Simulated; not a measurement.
# Cl6H2Si2Sn: one molecule under many settings

Aim: run Cl6H2Si2Sn under a spread of inputs, and see what each costs and gives.

The runs use an electronic-structure code, Gaussian basis; the settings change from run to run.

## 1. The molecule

The structure was relaxed beforehand with PBE0-D4 in a triple-zeta def2 set. Sn takes a core potential in def2 sets; no spin-orbit term is included.

SMILES `Cl[Si](Cl)(Cl)[SnH2][Si](Cl)(Cl)Cl`, 11 atoms, charge 0, spin multiplicity 1.

Atoms are counted from 1 here; the program's logs count them from 0.

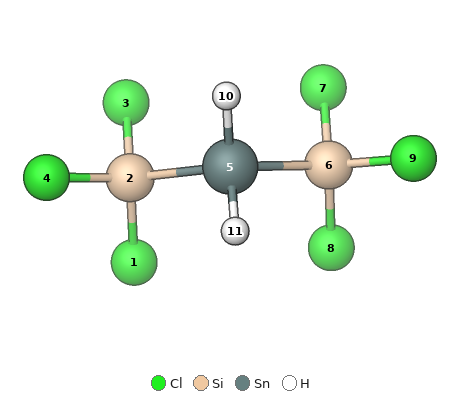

The structure; chlorine green, silicon light orange, tin teal, hydrogen white; atoms are numbered from 1 in the order of the file.

## 2. SVWN5/def2-SVPD

Options: atoms shaken by 0.08 Å, finite nuclei, high accuracy.

File in.yaml:

```yaml
crystal:
  periodic: [false, false, false]
  atoms:
    - {symbol: Cl, position_ang: [-2.988394, -0.182604, 0.773441]}
    - {symbol: Si, position_ang: [-1.162738, 0.733271, 1.513058]}
    - {symbol: Cl, position_ang: [-1.297547, 2.669718, 0.789149]}
    - {symbol: Cl, position_ang: [-1.383721, 0.579572, 3.646690]}
    - {symbol: Sn, position_ang: [0.973782, -0.524523, 0.632372]}
    - {symbol: Si, position_ang: [0.794185, -0.360918, -1.922402]}
    - {symbol: Cl, position_ang: [0.702104, 1.678738, -2.637876]}
    - {symbol: Cl, position_ang: [-0.924785, -1.113667, -2.601772]}
    - {symbol: Cl, position_ang: [2.319728, -1.519416, -2.766261]}
    - {symbol: H, position_ang: [2.234028, 0.256709, 1.157869]}
    - {symbol: H, position_ang: [0.890202, -2.231539, 1.080739]}
basis:
  gaussian: {orbitals: def2-SVPD, nuclear_model: gaussian}
hamiltonian: {xc: {name: SVWN5}}
accuracy: high
output: {forces: true}
```

On the command line:

```
> dft run in.yaml --threads 4 --pin off --events-out ev --progress --plain --max-ram 66560MiB --backend cpu
```

The log of the run (excerpt; [...] marks lines left out):

```text
Functional definition: SVWN5
  name "SVWN5"
  cite "Dirac, Proc. Camb. Phil. Soc. 26, 376 (1930) doi:10.1017/S0305004100016108"
  cite "Slater, Phys. Rev. 81, 385 (1951) doi:10.1103/PhysRev.81.385"
  cite "Vosko, Wilk & Nusair, Can. J. Phys. 58, 1200 (1980) doi:10.1139/p80-159"
[...]
4991 factors; integrals over basis functions are off by at most 1.4e-8 eV
[...]
mean field -96422.44187303 eV, -3543.4593813553 hartree, gradient 3.8e-8 eV, S^2 0.000000; 0 other end points of the search recorded, 0 dependent functions left out
[...]
reference -96422.44187824 eV, -3543.4593815469 hartree; 77, 77 occupied and 181, 181 virtual orbitals, 4991 factors
Total energy: -96422.44187824 eV, -3543.4593815469 hartree
Atom 0 at    -2.988394    -0.182604     0.773441 Å, force     1.280048     0.487890     0.434936 eV/Å
Atom 1 at    -1.162738     0.733271     1.513058 Å, force    -1.236034    -0.892796     0.264864 eV/Å
Atom 2 at    -1.297547     2.669718     0.789149 Å, force     0.177031    -0.248858     0.327861 eV/Å
Atom 3 at    -1.383721     0.579572     3.646690 Å, force     0.251619     0.291479    -1.276897 eV/Å
Atom 4 at     0.973782    -0.524523     0.632372 Å, force    -2.414674    -1.347415    -0.637321 eV/Å
Atom 5 at     0.794185    -0.360918    -1.922402 Å, force     0.861113     1.265036    -0.127231 eV/Å
Atom 6 at     0.702104     1.678738    -2.637876 Å, force     0.401723    -1.287997     0.505919 eV/Å
Atom 7 at    -0.924785    -1.113667    -2.601772 Å, force    -1.064187    -0.586196    -0.316354 eV/Å
Atom 8 at     2.319728    -1.519416    -2.766261 Å, force    -0.253204     0.504963     0.132103 eV/Å
Atom 9 at     2.234028     0.256709     1.157869 Å, force     1.963798     1.111182     0.841689 eV/Å
Atom 10 at     0.890202    -2.231539     1.080739 Å, force     0.032768     0.702712    -0.149570 eV/Å
Dipole moment:     0.481280    -0.208809     0.173558 e Å
```

Run time: 18 s. Hardware: 4 threads of AMD EPYC 7R13, shared host; peak memory 2 GiB.

Largest force 2.838 eV/Å, dipole 2.65 D.

## 3. B3LYP5/def2-mTZVP

This run has charge +1, multiplicity 2.

File in.yaml:

```yaml
crystal:
  periodic: [false, false, false]
  atoms:
    - {symbol: Cl, position_ang: [-2.934143, -0.232615, 0.829206]}
    - {symbol: Si, position_ang: [-1.239752, 0.665110, 1.529804]}
    - {symbol: Cl, position_ang: [-1.242961, 2.610015, 0.909071]}
    - {symbol: Cl, position_ang: [-1.301941, 0.644536, 3.572427]}
    - {symbol: Sn, position_ang: [0.836449, -0.543448, 0.641558]}
    - {symbol: Si, position_ang: [0.751820, -0.351419, -1.911117]}
    - {symbol: Cl, position_ang: [0.803311, 1.610074, -2.474674]}
    - {symbol: Cl, position_ang: [-0.974549, -1.176365, -2.623233]}
    - {symbol: Cl, position_ang: [2.329278, -1.310958, -2.787194]}
    - {symbol: H, position_ang: [2.243710, 0.210028, 1.232967]}
    - {symbol: H, position_ang: [0.794277, -2.181859, 1.101684]}
basis:
  gaussian: {orbitals: def2-mTZVP}
total_charge: 1
magnetization: {spin_polarized: true, initial_magnetization: 1}
hamiltonian: {xc: {name: B3LYP5}}
output: {forces: true}
```

Same command.

The log of the run (excerpt; [...] marks lines left out):

```text
Functional definition: B3LYP5
  name "B3LYP5"
  cite "Stephens, Devlin, Chabalowski & Frisch, J. Phys. Chem. 98, 11623 (1994) doi:10.1021/j100096a001"
  cite "Becke, Phys. Rev. A 38, 3098 (1988) doi:10.1103/PhysRevA.38.3098"
  cite "Lee, Yang & Parr, Phys. Rev. B 37, 785 (1988) doi:10.1103/PhysRevB.37.785"
  cite "Vosko, Wilk & Nusair, Can. J. Phys. 58, 1200 (1980) doi:10.1139/p80-159"
[...]
1976 factors; integrals over basis functions are off by at most 1.3e-3 eV
[...]
mean field -96744.49789447 eV, -3555.2947218459 hartree, gradient 2.7e-5 eV, S^2 0.754363; 7 other end points of the search recorded, 0 dependent functions left out
[...]
reference -96744.49828902 eV, -3555.2947363454 hartree; 77, 76 occupied and 141, 142 virtual orbitals, 1976 factors
Total energy: -96744.49828902 eV, -3555.2947363454 hartree
[...]
Atom 1 at    -1.239752     0.665110     1.529804 Å, force    -1.822446     1.085846     0.321062 eV/Å
Atom 2 at    -1.242961     2.610015     0.909071 Å, force     0.316368     0.006179    -0.133502 eV/Å
Atom 3 at    -1.301941     0.644536     3.572427 Å, force     0.468763    -0.278735    -0.036935 eV/Å
Atom 4 at     0.836449    -0.543448     0.641558 Å, force     1.221698    -0.791902     0.941095 eV/Å
Atom 5 at     0.751820    -0.351419    -1.911117 Å, force    -0.441366     0.381365    -2.064744 eV/Å
Atom 6 at     0.803311     1.610074    -2.474674 Å, force     0.068430     0.133671     0.315601 eV/Å
Atom 7 at    -0.974549    -1.176365    -2.623233 Å, force    -0.108056    -0.141139     0.293936 eV/Å
Atom 8 at     2.329278    -1.310958    -2.787194 Å, force     0.148064    -0.120998     0.512055 eV/Å
Atom 9 at     2.243710     0.210028     1.232967 Å, force     0.038750     0.071495     0.001233 eV/Å
Atom 10 at     0.794277    -2.181859     1.101684 Å, force    -0.045294    -0.067176    -0.006303 eV/Å
Dipole moment:     0.311846    -0.202075     0.240163 e Å
```

Wall time 28 s (4 threads of AMD EPYC 7R13, shared host); peak memory 1.6 GiB.

Largest force 2.146 eV/Å, ⟨S²⟩ 0.754.

## 4. B2GP-PLYP/def2-mTZVPP

Set apart from the defaults: a point charge of 1.00 e beside it.

Changes to in.yaml since step 3:

```diff
@@ -15,6 +15,3 @@
 basis:
-  gaussian: {orbitals: def2-mTZVP}
-total_charge: 1
-magnetization: {spin_polarized: true, initial_magnetization: 1}
-hamiltonian: {xc: {name: B3LYP5}}
-output: {forces: true}
+  gaussian: {orbitals: def2-mTZVPP, point_charges: [{charge: 1.00, position_ang: [6.847, -0.011, 0.742]}]}
+hamiltonian: {xc: {name: B2GP-PLYP}}
```

Launched as before.

The log of the run (excerpt; [...] marks lines left out):

```text
Functional definition: B2GP-PLYP
  name "B2GP-PLYP"
  cite "Karton, Tarnopolsky, Lamère, Schatz & Martin, J. Phys. Chem. A 112, 12868 (2008) doi:10.1021/jp801805p"
  cite "Becke, Phys. Rev. A 38, 3098 (1988) doi:10.1103/PhysRevA.38.3098"
  cite "Lee, Yang & Parr, Phys. Rev. B 37, 785 (1988) doi:10.1103/PhysRevB.37.785"
[...]
2466 factors; integrals over basis functions are off by at most 8.8e-4 eV
[...]
mean field -96702.39760730 eV, -3553.7475648290 hartree, gradient 7.0e-6 eV, S^2 0.000000; 0 other end points of the search recorded, 0 dependent functions left out
44 core orbitals not correlated: weight in the atoms' cores, before any rotation towards them, 1.000 or more for the frozen orbitals, at most 0.000 for the correlated occupied ones
reference -96702.39780674 eV, -3553.7475721583 hartree; 33, 33 occupied and 185, 185 virtual orbitals, 2466 factors
second order -40.61658881 eV of doubles, -0.00000000 eV of singles
Total energy: -96717.01977871 eV, -3554.2849197171 hartree
```

It took 14 s on 4 threads of AMD EPYC 7R13, shared host; peak memory 1.3 GiB.

## 5. B97/def2-TZVPP

Changes to in.yaml since step 4:

```diff
@@ -15,3 +15,3 @@
 basis:
-  gaussian: {orbitals: def2-mTZVPP, point_charges: [{charge: 1.00, position_ang: [6.847, -0.011, 0.742]}]}
-hamiltonian: {xc: {name: B2GP-PLYP}}
+  gaussian: {orbitals: def2-TZVPP}
+hamiltonian: {xc: {name: B97}}
```

On the command line:

```
> dft run in.yaml --threads 4 --pin off --events-out ev --progress --plain --max-ram 66560MiB --backend cuda --devices 0, --max-vram 37GiB
```

The log of the run (excerpt; [...] marks lines left out):

```text
Functional definition: B97
  name "B97"
  cite "Becke, J. Chem. Phys. 107, 8554 (1997) doi:10.1063/1.475007"
[...]
      + integral(e_c_pw_opposite_spin*poly(b97_u_opposite, cos0, cos1, cos2))
3010 factors; their error is unknown
[...]
mean field -96755.61416324 eV, -3555.7032371883 hartree, gradient 4.9e-5 eV, S^2 0.000000; 0 other end points of the search recorded, 0 dependent functions left out
reference -96755.61419944 eV, -3555.7032385185 hartree; 77, 77 occupied and 337, 337 virtual orbitals, 3010 factors
Total energy: -96755.61419944 eV, -3555.7032385185 hartree
```

Run time: 5.5 s. Hardware: 1 × H100 (card shared with other runs) with 4 threads of AMD EPYC 7R13, shared host; peak host memory 1 GiB.

## 6. BLYP/ANO-RCC-VTZP

Changes to in.yaml since step 5:

```diff
@@ -15,3 +15,3 @@
 basis:
-  gaussian: {orbitals: def2-TZVPP}
-hamiltonian: {xc: {name: B97}}
+  gaussian: {orbitals: ANO-RCC-VTZP}
+hamiltonian: {xc: {name: BLYP}}
```

Launched as before.

The log of the run:

```text
Functional definition: BLYP
  name "BLYP"
  cite "Becke, Phys. Rev. A 38, 3098 (1988) doi:10.1103/PhysRevA.38.3098"
  cite "Lee, Yang & Parr, Phys. Rev. B 37, 785 (1988) doi:10.1103/PhysRevB.37.785"
  parameter beta = 0.0042
  parameter a = 0.04918
  parameter b = 0.132
  parameter c = 0.2533
  parameter d = 0.349
  exchange = b88_x(beta = beta)
  correlation = lyp_c(a = a, b = b, c = c, d = d)
3400 factors; their error is unknown
mean field evaluation 1: about -259276.3194 eV, gradient 3.1e1 eV
mean field evaluation 2: about -259276.2291 eV, gradient 3.3e1 eV
mean field evaluation 4: about -259278.8136 eV, gradient 2.8e0 eV
mean field evaluation 8: about -259278.8321 eV, gradient 3.2e-2 eV
mean field evaluation 16: about -259278.7587 eV, gradient 4.5e-5 eV
mean field -259278.75865043 eV, -9528.3186349487 hartree, gradient 4.5e-5 eV, S^2 0.000000; 0 other end points of the search recorded, 0 dependent functions left out
reference -259278.75919302 eV, -9528.3186548884 hartree; 91, 91 occupied and 277, 277 virtual orbitals, 3400 factors
Total energy: -259278.75919302 eV, -9528.3186548884 hartree
Relativity: scalar
```

It took 9.5 s on 1 × H100 (card shared with other runs) with 4 threads of AMD EPYC 7R13, shared host; peak host memory 1.2 GiB.

(Continued in part 2 of 2.)
